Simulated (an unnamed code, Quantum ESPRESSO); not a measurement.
# TlBr (Pm-3m): from the cell to the phonon bands, part 4 of 4

How does TlBr (Pm-3m) vibrate, and is this structure a minimum?

Quantum ESPRESSO 7.5; DFT LDA, scalar-relativistic, plane waves, PseudoDojo norm-conserving pseudopotentials.

So far, lowest frequency on the path (cm⁻¹): step 13 (the dispersion under another sum rule (asr no)) -1.43.

### Step 14. A second program

The same cell goes through another code at the same cutoff. The files are of one family, but the unnamed code's library holds files of its own making for some heavy elements, so those for Tl may differ. Its k mesh is centred on Γ.

This step: DFT LDA, scalar-relativistic, plane waves, norm-conserving pseudopotentials of its library (PseudoDojo's, some remade) (unnamed code).

The input, input.yaml:

```yaml
crystal:
  lattice:
    - [3.8373120907, 0.0, 0.0]
    - [0.0, 3.8373120907, 0.0]
    - [0.0, 0.0, 3.8373120907]
  atoms:
    - { symbol: Tl, position: [0.0, 0.0, 0.0] }
    - { symbol: Br, position: [0.5, 0.5, 0.5] }
kpoints:
  mp_grid: { grid: [6, 6, 6] }
hamiltonian:
  xc: lda
  pseudopotentials: { kind: nc, accuracy: standard }
scf:
  occupations: { method: fixed }
output:
  eigenvalues: true
basis:
  ecutwfc: 734.707
phonons:
  method: dfpt
  dielectric: true
  rigid_motions: translations
  qmesh: [2, 2, 2]
  temperatures: { t_max: 1000, t_step: 50 }
  qpath:
    path:
      - [[0.0, 0.0, 0.0], [0.0, 0.5, 0.0], [0.5, 0.5, 0.0], [0.0, 0.0, 0.0], [0.5, 0.5, 0.5], [0.0, 0.5, 0.0]]
      - [[0.5, 0.5, 0.5], [0.5, 0.5, 0.0]]
    npoints: 12
```

Run with:

```sh
$ dft run input.yaml --threads 2 --pin off --max-ram 4096MiB --backend cpu --events-out ev --progress --plain --runs-dir out
```

Log:

```text
Warning: basis.ecutwfc = 734.707 eV is below the records' recommended 843.552974 eV, and the density's cutoff is lower with it unless basis.ecutrho_ratio is high enough to keep the records' density cutoff: compare with a run at a higher cutoff
Engine: dft, aarch64-unknown-linux-gnu
Pseudopotentials: kind: nc
Pseudopotential: Tl, nc, valence charge 13, recommended cutoff 843.552974 eV (normal), Tl.nc.paw (PseudoDojo's, or run here from an input of PseudoDojo's; its table is named by hamiltonian.pseudopotentials.accuracy)
Pseudopotential: Br, nc, valence charge 7, recommended cutoff 598.650497 eV (normal), Br.nc.paw (PseudoDojo's, or run here from an input of PseudoDojo's; its table is named by hamiltonian.pseudopotentials.accuracy)
Functional definition: SPW92
  exchange = slater_x
  correlation = pw_c
Crystal: 2 atoms, lattice volume = 56.504 Å³
Basis set: ecut = 734.707 eV, 2517 PW (Γ), exchange–correlation on 72×72×72 points (8 copies of the dense FFT grid, shifted against one another)
Bands: 14, of which v1, the nominal top of the filled ones, is band 10 counted from 1 (9 counted from 0)
Symmetry: 48 space group operations
k-points: 40 of 216 (irreducible under 8 space group operations, time reversal used)
Non-local potential: Tl, projectors of the file, l = 0: 2, l = 1: 2, l = 2: 2
Non-local potential: Br, projectors of the file, l = 0: 2, l = 1: 2, l = 2: 2
Initial density: superposition of atomic densities (chi_scale 0.1, normalization cell, long waves kept (reshape's long-wave potential 0.00 eV rms))
Initial wavefunctions: pseudopotential atomic-orbital guess
Functional: x = slater, c = lda
SCF iter   1: F=—  HF=-2082.491933 eV  |F-HF|=—  |Δ(HF+E_count)|=         —  Δρ=3.44e-2  dr2=1.26e0  ethr=3.10e-3  ⟨swp⟩=5.0  Hψ=2985  notcnv=0  defer=70
preconditioner: auto → none  [insulator: Δε(μ)=0.953 eV  Ē_g=13.713 eV  n_scr=6 (ndim 8)  ℏωp=22.1 eV  f_vac=0.000  ε∞_Penn≈3.6]
SCF iter   2: F=—  HF=-2082.046163 eV  |F-HF|=—  |Δ(HF+E_count)|=   4.46e-1  Δρ=1.01e-2  dr2=9.61e-2  ethr=3.10e-3  ⟨swp⟩=3.0  Hψ=1439  notcnv=0  defer=73
SCF iter   3: F=—  HF=-2082.013332 eV  |F-HF|=—  |Δ(HF+E_count)|=   3.28e-2  Δρ=2.91e-3  dr2=3.20e-3  ethr=4.81e-4  ⟨swp⟩=2.2  Hψ=1296  notcnv=0  defer=74
SCF iter   4: F=—  HF=-2082.012676 eV  |F-HF|=—  |Δ(HF+E_count)|=   6.56e-4  Δρ=6.21e-4  dr2=1.45e-4  ethr=1.60e-5  ⟨swp⟩=2.8  Hψ=837  notcnv=0  defer=74
SCF iter   5: F=—  HF=-2082.012667 eV  |F-HF|=—  |Δ(HF+E_count)|=   9.77e-6  Δρ=5.36e-5  dr2=1.15e-6  ethr=7.26e-7  ⟨swp⟩=2.1  Hψ=887  notcnv=0  defer=64
SCF iter   6: F=—  HF=-2082.012665 eV  |F-HF|=—  |Δ(HF+E_count)|=   1.28e-6  Δρ=1.33e-5  dr2=7.10e-8  ethr=5.73e-9  ⟨swp⟩=2.0  Hψ=924  notcnv=0  defer=11
SCF iter   7: F=—  HF=-2082.012665 eV  |F-HF|=—  |Δ(HF+E_count)|=   2.47e-8  Δρ=4.82e-6  dr2=9.35e-9  ethr=3.55e-10  ⟨swp⟩=2.0  Hψ=792  notcnv=0  defer=11
SCF iter   8: F=-2082.012665 eV  HF=-2082.012665 eV  |F-HF|=2.73e-11  |Δ(HF+E_count)|=   4.23e-9  Δρ=1.84e-7  dr2=3.44e-11  ethr=1.00e-12  ⟨swp⟩=10.1  Hψ=4781  notcnv=0
SCF 1 converged in 8 iterations: F = -2082.012665 eV  dr2 = 3.44e-11
DFPT response loops at Γ: preconditioner auto → none (the input reference at scf.mixing.eps_inf says where Resta's filter doesn't serve); β = 0.50; Broyden in place of MSR1
── the response to a field inside a basis, on 8×8×8 k-points: an SCF that follows is theirs, and a resumed run solves both again ──
Bands: 11, of which v1, the nominal top of the filled ones, is band 10 counted from 1 (9 counted from 0)
k-points: 20
Initial density: handed on by an earlier stage of this run
Initial wavefunctions: pseudopotential atomic-orbital guess (no wavefunctions were taken with the density)
Eigensolver: Dense (20 Hₖ)
SCF iter   1: F=—  HF=-2082.013374 eV  |F-HF|=—  |Δ(HF+E_count)|=         —  Δρ=1.36e-4  dr2=5.65e-6  ethr=1.00e-1
preconditioner: auto → none  [insulator: Δε(μ)=1.692 eV  Ē_g=10.932 eV  n_scr=6 (ndim 8)  ℏωp=22.1 eV  f_vac=0.000  ε∞_Penn≈5.1]
SCF iter   2: F=—  HF=-2082.013373 eV  |F-HF|=—  |Δ(HF+E_count)|=   7.44e-7  Δρ=6.69e-5  dr2=5.62e-7  ethr=2.83e-8
SCF iter   3: F=—  HF=-2082.013373 eV  |F-HF|=—  |Δ(HF+E_count)|=   6.81e-8  Δρ=3.51e-5  dr2=1.04e-7  ethr=2.81e-9
SCF iter   4: F=-2082.013373 eV  HF=-2082.013373 eV  |F-HF|=7.14e-9  |Δ(HF+E_count)|=   6.75e-8  Δρ=1.10e-5  dr2=1.01e-8  ethr=5.18e-10
SCF 1 converged in 4 iterations: F = -2082.013373 eV  dr2 = 1.01e-8
DFPT response loops at Γ: mixed as the last ones told, above
WARN: field response: ε∞ stands inside a basis, on 8×8×8 points; the force constants stand on the 6×6×6 k-mesh, whose period is 8.95 times the interband length at k = (0.0000, 0.0000, -0.5000), direct gap 1.366 eV, under 14: take them and everything formed from them as unconverged, and compare with a denser kpoints.mp_grid
NSCF: frozen V_eff on 20 k-points
NSCF: frozen V_eff on 128 k-points
DFPT response loops at q = (0, 0, -0.5) (fractional): preconditioner auto → Resta (q_TF=auto, 2.295 Å⁻¹)  ε∞=6.6 (no band partly filled); β = 1.00, the filter's whole step (`scf.mixing.beta` (0.50) is not read by the response loops at its default; to damp them type it under 1.00, their step now; it binds the ground state too); Broyden in place of MSR1
NSCF: frozen V_eff on 128 k-points
DFPT response loops at q = (0, -0.5, -0.5) (fractional): mixed as the last ones told, above
NSCF: frozen V_eff on 80 k-points
DFPT response loops at q = (-0.5, -0.5, -0.5) (fractional): mixed as the last ones told, above
SCF converged after 8 iterations
Free energy (F): -2082.012665 eV
Harris-Foulkes:  -2082.012665 eV  (|F-HF|=2.73e-11)
Internal energy: -2082.012665 eV  (E = F + TS)
E sigma→0 (E₀):  -2082.012665 eV
Fermi energy:    6.584181 eV
--- Per-component energies (eV) ---
  E_band       = -19.855341
  E_kinetic    = 972.841927
  E_local      = -1094.317738  (includes V_loc(G=0)·N_el)
  E_nonlocal   = -223.406615
  E_hartree    = 353.612804
  E_xc         = -656.368310
  E_vxc        = -382.198322  (∫ρ·V_xc dr)
  E_ewald      = -1434.374733
  E_smearing   = -0.000000  (= −TS)
  E_closure    = -0.000000  (closes the sum)
  Σ components = -2082.012665   (vs F -2082.012665, Δ=0.00e0)
--- Band table (eV; the first three rows and the last of 40) ---
  k-point 0: bands = [... 6 lower, 1.4897, 4.7853, 4.7853, 4.7853, 13.1469, 13.1469, 14.0412, 14.0412]
  k-point 1: bands = [... 6 lower, 1.1376, 4.9338, 4.9338, 5.0212, 11.7457, 13.3119, 13.5455, 13.5455]
  k-point 2: bands = [... 6 lower, 0.5015, 5.2597, 5.2597, 5.7431, 9.4121, 12.5999, 12.5999, 13.7472]
  k-point 39: bands = [... 6 lower, 3.7029, 4.1156, 4.1156, 4.1156, 8.0698, 8.0698, 8.0698, 19.8721]
--- Phonons (Γ-DFPT): 2 representative perturbations + reference, on 40 of 216 k-points (Σ response iterations 6) ---
  k mesh reduced under 8 symmetry operations, with k and −k counted as one. Each operation leaves every solved perturbation unchanged. A smaller set is not considered because the run solves the response to a homogeneous field
  ASR residual: 2.619e-4 → 0.000e0 eV/Å²; symmetrization residual: 2.203e-6 eV/Å²
  ASR residual per site (eV/Å²): 2.62e-4 4.73e-5
  Γ frequencies (cm⁻¹): 0.00 0.00 0.00 47.38 47.38 47.38
  ε∞ (high-frequency dielectric tensor):
        7.171875    -0.000000     0.000000
       -0.000000     7.171875    -0.000000
        0.000000    -0.000000     7.171875
  ε⁰ (static dielectric tensor: ions relaxed, cell fixed):
       40.676181     0.000000    -0.000000
        0.000000    40.676181    -0.000000
       -0.000000    -0.000000    40.676181
  ε⁰ − ε∞ (ionic part):
       33.504306     0.000000    -0.000000
        0.000000    33.504306    -0.000000
       -0.000000    -0.000000    33.504306
  softest optical mode at Γ: 47.38 cm⁻¹; the repairs (sum rule, projections) moved no ω² at Γ by more than (0.63 cm⁻¹)²
  Born effective charges Z* (e; rows j = field, columns β = displacement):
    site 0:
         2.22741    0.00000    0.00000
         0.00000    2.22741    0.00000
        -0.00000   -0.00000    2.22741
    site 1:
        -2.22741   -0.00000    0.00000
        -0.00000   -2.22741   -0.00000
         0.00000    0.00000   -2.22741
  Z* charge neutrality: 3.315e-3 e pre-enforcement
  solved inside a basis spanned on kpoints, on 8×8×8 k-points transformed towards the longest dipole: ε∞ is read to err by 2.5e-2, Z* by 1.7e-2 e (field_mesh: kpoints solves on kpoints); Z* is corrected for what the basis lacks
  optical modes at Γ without the LO–TO term, one row a degenerate level:
      ω (cm⁻¹)  modes    IR ((D/Å)²/amu)
         47.38      3             5.9776
  optical modes at Γ + LO–TO along q̂ = [1.0000, 0.0000, 0.0000]:
      ω (cm⁻¹)  modes    IR ((D/Å)²/amu)
         47.38      2             3.9851
        112.84      1             1.9925
  optical modes at Γ + LO–TO along q̂ = [0.0000, 1.0000, 0.0000]:
      ω (cm⁻¹)  modes    IR ((D/Å)²/amu)
         47.38      2             3.9851
        112.84      1             1.9925
  optical modes at Γ + LO–TO along q̂ = [0.0000, 0.0000, 1.0000]:
      ω (cm⁻¹)  modes    IR ((D/Å)²/amu)
         47.38      2             3.9851
        112.84      1             1.9925
--- Phonons (arbitrary-q DFPT): 4 irreducible q on the 2×2×2 mesh ---
  q = [0.0000, 0.0000, 0.0000] (star 1, of the zone-centre solve; hermiticity 9.29e-6, symmetrization 5.95e-14): -0.00 -0.00 0.00 47.38 47.38 47.38
  q = [0.0000, 0.0000, -0.5000] (star 3, 4 solved perturbations in 208 linear systems a pass and spin channel, the states on 64 of 216 k-point pairs; hermiticity 6.35e-14, symmetrization 2.60e-12): 24.42 24.42 66.01 66.01 68.87 114.63
  q = [0.0000, -0.5000, -0.5000] (star 3, 4 solved perturbations in 208 linear systems a pass and spin channel, the states on 64 of 216 k-point pairs; hermiticity 2.47e-5, symmetrization 2.88e-12): 19.68 35.87 35.87 51.13 74.84 74.84
  q = [-0.5000, -0.5000, -0.5000] (star 1, 2 solved perturbations on 40 of 216 k-point pairs; hermiticity 3.71e-14, symmetrization 1.28e-12): 44.73 44.73 44.73 99.38 99.38 99.38
  sum rule: each row above includes the acoustic sum rule's correction from the zone centre's row sums; it moved no ω² by more than (0.59 cm⁻¹)²
  mesh force constants: q→R imaginary residual 1.45e-17; ASR residual 2.619e-4 → 0.000e0 eV/Å²; symmetrization residual 1.110e-15 eV/Å²
  interpolated dispersion: 75 rows × 6 modes
  density of states and harmonic sums: on the 16×16×16 q-mesh, interpolated from the force constants of a 2×2×2 supercell (with the dipole–dipole term)
  largest difference from the sums on the solved wave vectors: F 7.13e-2 eV, S 1.04e-4 and C_V 3.22e-5 eV/K
  zero-point energy: 0.021270 eV/cell   skipped modes (ω ≤ 0): 3   left out of the sums: 1.22e-4 of the cell's modes: C_V's classical limit lies that fraction below 3 k_B per atom; for a crystal, a wire or a layer, F and S can be off by more, and a phonons.interpolated_qmesh denser along its periods is the remedy for the sampling
```

Elapsed: 99 s, on 2 threads of Arm Neoverse N1, shared host; peak memory 0.54 GiB.

Numbers from this step:

| Property | Result |
| --- | --- |
| sum-rule residual before enforcement | 2.62e-4 eV/Å² |
| miss of the charge sum rule | 0.003315 e |
| estimated error of the dielectric tensor | 0.02462 |
| estimated error of the Born charges | 0.01675 e |
| lowest frequency on the path | 0 cm⁻¹ |
| mean frequency | 57.2 cm⁻¹ |
| Debye temperature (second moment) | 116 K |
| logarithmic mean frequency | 51.4 cm⁻¹ |
| highest optical zone-centre mode (no LO-TO term) | 47.38 cm⁻¹ |
| lowest optical zone-centre mode | 47.38 cm⁻¹ |
| mean high-frequency dielectric constant | 7.172 |
| largest Born charge in size (third of the trace) | 2.227 e |
| mean static dielectric constant | 40.68 |
| highest mode moved by the LO-TO term | 112.8 cm⁻¹ |

Transverse modes. Infrared lines, with heights relative to the strongest:

```csv
position (cm⁻¹),label,"IR intensity ((D/Å)²/amu), degenerate modes summed, relative"
47,T1u,100
```

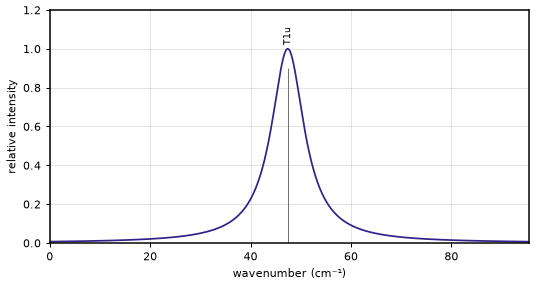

The infrared spectrum, broadened with Lorentzians of width 8 cm⁻¹; bars mark the lines.

The log warns that the force constants on this k mesh are to be taken as unconverged.

### Step 15. The two compared: QE PseudoDojo and the unnamed code, library NC

Numbers from this step:

```
root-mean-square difference             : 0.02 cm⁻¹
largest difference                      : 0.02 cm⁻¹
root-mean-square difference on the path : 0.8 cm⁻¹
largest difference on the path          : 4.3 cm⁻¹
```

The two runs side by side. Further quantities:

```csv
quantity,QE PseudoDojo,"unnamed code, library NC"
mean ε∞,7.782,7.172
"largest Born charge in size (e; the first before, the second after the charge sum rule)",2.233,2.227
```

At the solved wavevectors the largest difference (acoustic modes at Γ apart) is 0.02 % of the highest mode (on the interpolated path 4 %); ε∞ differs by 8.5 %.

### Step 16. Outcome

```json
{
  "space group after relaxation": "Pm-3m",
  "volume per atom": "28.3 Å³",
  "gap on the k-mesh": "1.37 eV",
  "highest optical zone-centre mode (no LO-TO term)": "47.4 cm⁻¹",
  "highest mode moved by the LO-TO term (probably not converged in the k mesh)": "108.5 cm⁻¹",
  "mean high-frequency dielectric constant (probably not converged in the k mesh)": "7.78",
  "largest Born charge in size (third of the trace) (probably not converged in the k mesh)": "2.23 e",
  "mean static dielectric constant (probably not converged in the k mesh)": "40.8",
  "q mesh": "2×2×2",
  "lowest mode on the q mesh (acoustic ones at the zone centre apart)": "19.7 cm⁻¹",
  "zero-point energy per atom": "10.6 meV",
  "heat capacity at 300 K": "24.8 J/(mol atoms K)",
  "vibrational entropy at 300 K": "59.9 J/(mol atoms K)",
  "imaginary modes on the q mesh": "none",
  "largest difference from the unnamed code, library NC": "0.02 cm⁻¹"
}
```

**Reading.** TlBr (Pm-3m) is dynamically stable on the 2×2×2 mesh; its spectrum reaches 115 cm⁻¹. At the LDA level the optical modes of TlBr (Pm-3m) at the zone centre (no LO-TO term) lie at 47 cm⁻¹. Along the directions run, the highest mode that the macroscopic field moves lies at 108 cm⁻¹. Lattice motion raises the mean dielectric constant from 7.782 to 40.75. ε∞, the Born charges and what follows from them are probably not converged in the k mesh. The Lyddane-Sachs-Teller relation holds: (ωLO/ωTO)² is 5.24 and ε₀/ε∞ is 5.24. QE PseudoDojo and the unnamed code, library NC agree to 0.02 cm⁻¹ (0.02 % of the highest mode compared) on all solved modes but the acoustic ones at Γ, without the LO-TO term. Their interpolated bands part by up to 4 cm⁻¹. The highest LO mode, which hangs on the field response, is 108 against 113 cm⁻¹. The mean ε∞ is 7.782 against 7.172: the first is summed on the ground state's k mesh, while the unnamed code refines the mesh of its field response, and the potentials differ. These are harmonic frequencies at zero temperature: anharmonic shifts and linewidths and thermal expansion are left out. Spin-orbit coupling is left out, which can matter for the heavy elements here. The relaxation ran at 54 Ry, under the 62 Ry recommended for these files; the stress of so short a basis can leave the cell about one per cent too small. The unnamed code warns that the cutoff lies 13 % under the one recommended for these files; agreement at one cutoff is not convergence. The unnamed code's log warns that force constants on this k mesh are to be taken as unconverged, an error that the frequencies of both programs share. The q mesh stands for a supercell only 7.7 Å across, so branches between the solved wavevectors are rough.

[Host names and launcher messages were left out of these logs when they were recorded.]

[Logs are printed without paths, hosts, clocks, repeated set-up lines and the standing remarks that a program may print on its own settings, such as how far it seeks lower states.]

[Hosts, paths, dates, database ids (printed as entryN), source tags and the programs' standing remarks are cut or masked in the printed files.]
